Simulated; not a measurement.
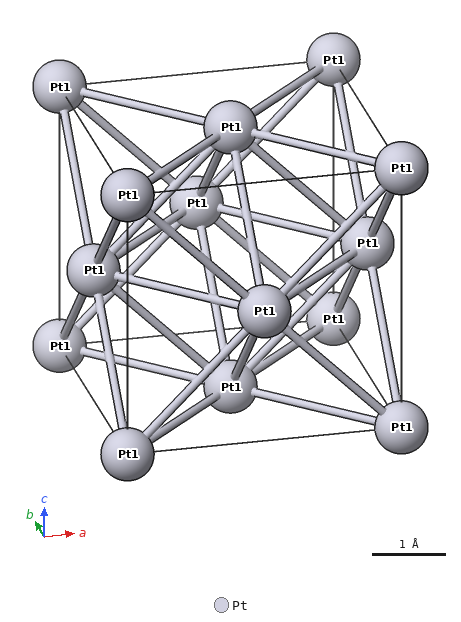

Figure 1. The structure as given in the input (ball-and-stick view of the cell 4 times as large as that of the calculation, set on its symmetry axes, seen at an oblique angle; atoms are numbered from 1 in the order of the input).

Run report: Pt, elastic-constant calculation (part 1 of 2)

The run: elastic-constant calculation of Pt (Fm-3m, 1 atom in the cell). Method and program: DFT PBEsol, scalar-relativistic, plane waves, PAW, no spin polarisation.

The structure derives from an entry of the Crystallography Open Database. It belongs to a series of runs on one base structure; here: elastic constants, atoms relaxed. Figures and captions count atoms from 1; the log counts them from 0 in places.

Input
```yaml
crystal:
  lattice:
    - [0.0, 1.9541458923, 1.9541458923]
    - [1.9541458923, 0.0, 1.9541458923]
    - [1.9541458923, 1.9541458923, 0.0]
  atoms:
    - { symbol: Pt, position: [0.0, 0.0, 0.0] }
basis:
  ecutwfc: 420
kpoints:
  mp_grid: { grid: [20, 20, 20] }
hamiltonian:
  xc: pbesol
scf:
  occupations: { method: fermi_dirac, width: 0.15 }
output:
  forces: true
  stress: true
  eigenvalues: true
elastic:
  mode: relaxed_ion
  amplitude: 0.005
```

Run on 1 thread of Intel Xeon (Sapphire Rapids), 32 GiB of memory available, shared host.

Command:
```bash
dft run input.yaml --threads 1 --pin off --max-ram 3072MiB --backend cpu --events-out ev --progress --plain --runs-dir out
```

Output
```
Engine: dft, x86_64-unknown-linux-gnu
Pseudopotentials: kind: paw
Pseudopotential: Pt, paw, valence charge 18, recommended cutoff 420 eV (normal), Pt.paw
Functional definition: PBEsol
  exchange = pbesol_x
  correlation = pbesol_c
Crystal: 1 atoms, lattice volume = 14.925 Å³
Basis set: ecut = 420 eV, 283 PW (Γ), exchange–correlation on 40×40×40 points (8 copies of the dense FFT grid, shifted against one another)
Bands: 13, of which v1, the nominal top of the filled ones, is band 9 counted from 1 (8 counted from 0)
Symmetry: 48 space group operations
Space group: Fm-3m (ITA 225), of the structure as read, at distance tolerance 2.5e-5 Å
k-points: 256 of 8000
Non-local potential: Pt, projectors of the file, l = 0: 3, l = 1: 2, l = 2: 2, l = 3: 1
PAW form: soft (Blöchl's): semilocal exchange-correlation on the pseudo side does not see the compensation charge
PAW frozen core: Pt, regenerated for the run's functional, and the local potential with it (the file was generated under x = pbe(κ = 0.804, μ = 0.2195149727645171), c = pbe(β = 0.06672455060314922))
PAW one-centre angular grid: Pt, 590 points (default); XC on 64 Gauss nodes
Initial density: superposition of atomic densities (neutral atoms: chi_scale 0, normalization atom), corrected by the library's trained network
Initial wavefunctions: pseudopotential atomic-orbital guess
Functional: x = pbesol(κ = 0.804, μ = 0.12345679012345678), c = pbesol(β = 0.046)
SCF iter   1: F=—  HF=-12383.880676 eV  |F-HF|=—  |Δ(HF+E_count)|=         —  Δρ=6.36e-3  dr2=4.72e-3  ethr=1.77e-3  ⟨swp⟩=5.0  Hψ=17893  notcnv=0
preconditioner: auto → none  [metal: Δε(μ)=0.013 eV  Ē_g=14.325 eV  σ=0.150 eV  W_gap=0.02  n_scr=8 (ndim 8)  ℏωp=30.4 eV  f_vac=0.000  D(μ)=1.53/eV (n_scr^D=14)  sad-step TF]
SCF iter   2: F=—  HF=-12383.879335 eV  |F-HF|=—  |Δ(HF+E_count)|=   1.34e-3  Δρ=2.99e-3  dr2=9.52e-4  ethr=2.62e-5  ⟨swp⟩=1.3  Hψ=5656  notcnv=0
SCF iter   3: F=—  HF=-12383.879130 eV  |F-HF|=—  |Δ(HF+E_count)|=   2.04e-4  Δρ=3.66e-4  dr2=8.54e-6  ethr=5.29e-6  ⟨swp⟩=2.0  Hψ=4545  notcnv=0
SCF iter   4: F=—  HF=-12383.879135 eV  |F-HF|=—  |Δ(HF+E_count)|=   4.22e-6  Δρ=7.19e-5  dr2=2.12e-7  ethr=4.75e-8  ⟨swp⟩=2.6  Hψ=5632  notcnv=0
SCF iter   5: F=—  HF=-12383.879137 eV  |F-HF|=—  |Δ(HF+E_count)|=   2.00e-6  Δρ=8.98e-6  dr2=1.06e-8  ethr=1.18e-9  ⟨swp⟩=2.0  Hψ=5189  notcnv=0
SCF iter   6: F=—  HF=-12383.879137 eV  |F-HF|=—  |Δ(HF+E_count)|=   2.51e-9  Δρ=6.82e-7  dr2=2.56e-11  ethr=5.86e-11  ⟨swp⟩=2.1  Hψ=4544  notcnv=0
SCF iter   7: F=—  HF=-12383.879137 eV  |F-HF|=—  |Δ(HF+E_count)|=    0.00e0  Δρ=3.75e-8  dr2=1.26e-13  ethr=1.42e-13 (applied; sched 1.00e-12)  ⟨swp⟩=2.4  Hψ=5370  notcnv=0
SCF iter   8: F=-12383.879137 eV  HF=-12383.879137 eV  |F-HF|=3.64e-12  |Δ(HF+E_count)|=  3.64e-12  Δρ=2.37e-9  dr2=1.81e-16  ethr=1.00e-12  ⟨swp⟩=4.0  Hψ=10243  notcnv=0
SCF 1 converged in 8 iterations: F = -12383.879137 eV  dr2 = 1.81e-16
  greatest PAW one-centre occupation: 1.000 electrons in one spin orbital (limit 2), on the Pt atom at site 0 (counted from 0), in its partial waves of l = 0
Crystal: 1 atoms, lattice volume = 14.775 Å³
Symmetry: 16 space group operations
k-points: 641 of 8000
Initial density: handed on by an earlier stage of this run
Initial wavefunctions: those handed on with the density
iter 1 solved again at ethr=8.68e-7 eV; its pass at ethr=3.10e-3 eV (dr2=1.56e-4 eV) is discarded
SCF iter   1: F=—  HF=-12383.874586 eV  |F-HF|=—  |Δ(HF+E_count)|=         —  Δρ=1.85e-3  dr2=1.29e-4  ethr=8.68e-7  ⟨swp⟩=2.1  Hψ=58621  notcnv=0
preconditioner: auto → none  [metal: Δε(μ)=0.002 eV  Ē_g=14.452 eV  σ=0.150 eV  W_gap=0.00  n_scr=8 (ndim 8)  ℏωp=30.5 eV  f_vac=0.000  D(μ)=1.51/eV (n_scr^D=14)]
SCF iter   2: F=—  HF=-12383.874556 eV  |F-HF|=—  |Δ(HF+E_count)|=   2.94e-5  Δρ=7.87e-4  dr2=1.73e-5  ethr=7.18e-7  ⟨swp⟩=1.7  Hψ=10770  notcnv=0
SCF iter   3: F=—  HF=-12383.874554 eV  |F-HF|=—  |Δ(HF+E_count)|=   2.41e-6  Δρ=1.75e-4  dr2=2.01e-6  ethr=9.62e-8  ⟨swp⟩=2.1  Hψ=14320  notcnv=0
SCF iter   4: F=—  HF=-12383.874553 eV  |F-HF|=—  |Δ(HF+E_count)|=   1.21e-6  Δρ=3.22e-5  dr2=4.05e-8  ethr=1.12e-8  ⟨swp⟩=2.0  Hψ=11459  notcnv=0
SCF iter   5: F=—  HF=-12383.874553 eV  |F-HF|=—  |Δ(HF+E_count)|=   7.17e-9  Δρ=4.66e-6  dr2=9.10e-10  ethr=2.25e-10  ⟨swp⟩=2.2  Hψ=13002  notcnv=0
SCF iter   6: F=—  HF=-12383.874553 eV  |F-HF|=—  |Δ(HF+E_count)|=  5.46e-10  Δρ=1.69e-7  dr2=9.59e-13  ethr=5.06e-12  ⟨swp⟩=1.2  Hψ=8967  notcnv=0
SCF iter   7: F=-12383.874553 eV  HF=-12383.874553 eV  |F-HF|=3.64e-12  |Δ(HF+E_count)|=  5.46e-12  Δρ=2.60e-8  dr2=2.90e-14  ethr=1.00e-12  ⟨swp⟩=4.7  Hψ=29852  notcnv=0
SCF 2 converged in 7 iterations: F = -12383.874553 eV  dr2 = 2.90e-14
Crystal: 1 atoms, lattice volume = 15.074 Å³
Basis set: ecut = 420 eV, 291 PW (Γ), exchange–correlation on 40×40×40 points (8 copies of the dense FFT grid, shifted against one another)
iter 1 solved again at ethr=3.52e-9 eV; its pass at ethr=3.10e-3 eV (dr2=6.34e-7 eV) is discarded
SCF iter   1: F=—  HF=-12383.880225 eV  |F-HF|=—  |Δ(HF+E_count)|=         —  Δρ=1.68e-4  dr2=7.18e-7  ethr=3.52e-9  ⟨swp⟩=2.2  Hψ=53730  notcnv=0
preconditioner: auto → none  [metal: Δε(μ)=0.001 eV  Ē_g=14.219 eV  σ=0.150 eV  W_gap=0.00  n_scr=8 (ndim 8)  ℏωp=30.2 eV  f_vac=0.000  D(μ)=1.55/eV (n_scr^D=14)]
SCF iter   2: F=—  HF=-12383.880226 eV  |F-HF|=—  |Δ(HF+E_count)|=   6.79e-7  Δρ=7.67e-5  dr2=6.54e-8  ethr=3.52e-9  ⟨swp⟩=2.1  Hψ=11757  notcnv=0
SCF iter   3: F=—  HF=-12383.880226 eV  |F-HF|=—  |Δ(HF+E_count)|=   2.73e-7  Δρ=3.61e-5  dr2=1.17e-8  ethr=3.63e-10  ⟨swp⟩=2.2  Hψ=12480  notcnv=0
SCF iter   4: F=—  HF=-12383.880226 eV  |F-HF|=—  |Δ(HF+E_count)|=   8.37e-8  Δρ=3.72e-6  dr2=8.56e-11  ethr=6.48e-11  ⟨swp⟩=1.0  Hψ=8339  notcnv=0
SCF iter   5: F=—  HF=-12383.880226 eV  |F-HF|=—  |Δ(HF+E_count)|=   1.04e-9  Δρ=4.46e-7  dr2=2.41e-12  ethr=4.75e-13 (applied; sched 1.00e-12)  ⟨swp⟩=2.7  Hψ=14781  notcnv=0
SCF iter   6: F=-12383.880226 eV  HF=-12383.880226 eV  |F-HF|=1.82e-12  |Δ(HF+E_count)|=  9.09e-12  Δρ=2.38e-8  dr2=2.22e-14  ethr=1.00e-12  ⟨swp⟩=3.0  Hψ=31101  notcnv=0
SCF 3 converged in 6 iterations: F = -12383.880226 eV  dr2 = 2.22e-14
Crystal: 1 atoms, lattice volume = 14.999 Å³
SCF iter   1: F=—  HF=-12383.880105 eV  |F-HF|=—  |Δ(HF+E_count)|=         —  Δρ=8.61e-5  dr2=2.29e-8  ethr=1.00e-12  ⟨swp⟩=8.6  Hψ=66856  notcnv=0
preconditioner: auto → none  [metal: Δε(μ)=0.003 eV  Ē_g=14.281 eV  σ=0.150 eV  W_gap=0.01  n_scr=8 (ndim 8)  ℏωp=30.3 eV  f_vac=0.000  D(μ)=1.54/eV (n_scr^D=14)]
SCF iter   2: F=—  HF=-12383.880105 eV  |F-HF|=—  |Δ(HF+E_count)|=   4.28e-7  Δρ=4.31e-5  dr2=5.72e-9  ethr=1.00e-12  ⟨swp⟩=2.0  Hψ=16550  notcnv=0
SCF iter   3: F=—  HF=-12383.880105 eV  |F-HF|=—  |Δ(HF+E_count)|=   1.43e-7  Δρ=9.04e-8  dr2=9.20e-13  ethr=1.00e-12  ⟨swp⟩=2.0  Hψ=11439  notcnv=0
SCF iter   4: F=—  HF=-12383.880105 eV  |F-HF|=—  |Δ(HF+E_count)|=    0.00e0  Δρ=4.70e-8  dr2=2.50e-13  ethr=1.00e-12  ⟨swp⟩=4.0  Hψ=28147  notcnv=0
SCF iter   5: F=-12383.880105 eV  HF=-12383.880105 eV  |F-HF|=0.00e0  |Δ(HF+E_count)|=  3.64e-12  Δρ=1.45e-8  dr2=5.14e-15  ethr=1.00e-12  ⟨swp⟩=4.0  Hψ=25610  notcnv=0
SCF 4 converged in 5 iterations: F = -12383.880105 eV  dr2 = 5.14e-15
Crystal: 1 atoms, lattice volume = 14.850 Å³
SCF iter   1: F=—  HF=-12383.877293 eV  |F-HF|=—  |Δ(HF+E_count)|=         —  Δρ=7.92e-7  dr2=1.80e-11  ethr=1.00e-12  ⟨swp⟩=9.1  Hψ=69259  notcnv=0
preconditioner: auto → none  [metal: Δε(μ)=0.004 eV  Ē_g=14.392 eV  σ=0.150 eV  W_gap=0.01  n_scr=8 (ndim 8)  ℏωp=30.5 eV  f_vac=0.000  D(μ)=1.52/eV (n_scr^D=14)]
SCF iter   2: F=—  HF=-12383.877293 eV  |F-HF|=—  |Δ(HF+E_count)|=  9.09e-12  Δρ=3.64e-7  dr2=2.83e-12  ethr=9.98e-14 (applied; sched 1.00e-12)  ⟨swp⟩=1.2  Hψ=14095  notcnv=0
SCF iter   3: F=—  HF=-12383.877293 eV  |F-HF|=—  |Δ(HF+E_count)|=  3.64e-12  Δρ=8.18e-8  dr2=3.26e-13  ethr=1.57e-14 (applied; sched 1.00e-12)  ⟨swp⟩=2.3  Hψ=14047  notcnv=0
SCF iter   4: F=-12383.877293 eV  HF=-12383.877293 eV  |F-HF|=3.64e-12  |Δ(HF+E_count)|=  5.46e-12  Δρ=2.01e-8  dr2=9.50e-15  ethr=1.00e-12  ⟨swp⟩=4.0  Hψ=25801  notcnv=0
SCF 5 converged in 4 iterations: F = -12383.877293 eV  dr2 = 9.50e-15
Crystal: 1 atoms, lattice volume = 14.924 Å³
Symmetry: 8 space group operations
k-points: 1166 of 8000
iter 1 solved again at ethr=7.71e-7 eV; its pass at ethr=3.10e-3 eV (dr2=1.39e-4 eV) is discarded
SCF iter   1: F=—  HF=-12383.878711 eV  |F-HF|=—  |Δ(HF+E_count)|=         —  Δρ=1.84e-3  dr2=1.39e-4  ethr=7.71e-7  ⟨swp⟩=2.0  Hψ=102143  notcnv=0
preconditioner: auto → none  [metal: Δε(μ)=0.001 eV  Ē_g=14.333 eV  σ=0.150 eV  W_gap=0.00  n_scr=8 (ndim 8)  ℏωp=30.4 eV  f_vac=0.000  D(μ)=1.53/eV (n_scr^D=14)]
SCF iter   2: F=—  HF=-12383.878673 eV  |F-HF|=—  |Δ(HF+E_count)|=   3.80e-5  Δρ=6.18e-4  dr2=1.03e-5  ethr=7.71e-7  ⟨swp⟩=1.7  Hψ=21291  notcnv=0
SCF iter   3: F=—  HF=-12383.878671 eV  |F-HF|=—  |Δ(HF+E_count)|=   1.39e-6  Δρ=1.59e-4  dr2=6.46e-7  ethr=5.73e-8  ⟨swp⟩=1.0  Hψ=15158  notcnv=0
SCF iter   4: F=—  HF=-12383.878670 eV  |F-HF|=—  |Δ(HF+E_count)|=   1.41e-6  Δρ=5.89e-6  dr2=1.10e-9  ethr=3.59e-9  ⟨swp⟩=1.0  Hψ=15368  notcnv=0
SCF iter   5: F=—  HF=-12383.878670 eV  |F-HF|=—  |Δ(HF+E_count)|=   1.59e-9  Δρ=5.42e-7  dr2=1.14e-11  ethr=6.09e-12  ⟨swp⟩=2.1  Hψ=25840  notcnv=0
SCF iter   6: F=—  HF=-12383.878670 eV  |F-HF|=—  |Δ(HF+E_count)|=  5.46e-12  Δρ=1.39e-7  dr2=2.25e-12  ethr=6.31e-14 (applied; sched 1.00e-12)  ⟨swp⟩=2.4  Hψ=23449  notcnv=0
SCF iter   7: F=—  HF=-12383.878670 eV  |F-HF|=—  |Δ(HF+E_count)|=  3.64e-12  Δρ=5.04e-8  dr2=2.28e-13  ethr=1.25e-14 (applied; sched 1.00e-12)  ⟨swp⟩=2.1  Hψ=22962  notcnv=0
SCF iter   8: F=-12383.878670 eV  HF=-12383.878670 eV  |F-HF|=5.46e-12  |Δ(HF+E_count)|=  5.46e-12  Δρ=9.38e-9  dr2=4.21e-15  ethr=1.00e-12  ⟨swp⟩=4.0  Hψ=47021  notcnv=0
SCF 6 converged in 8 iterations: F = -12383.878670 eV  dr2 = 4.21e-15
iter 1 solved again at ethr=8.62e-10 eV; its pass at ethr=3.10e-3 eV (dr2=1.55e-7 eV) is discarded
```

Time and hardware: the PBEsol elastic-constant run behind this took 54 s of wall time on one thread of Intel Xeon Platinum 8488C (Sapphire Rapids). The machine was shared with other jobs. The program was a development build.
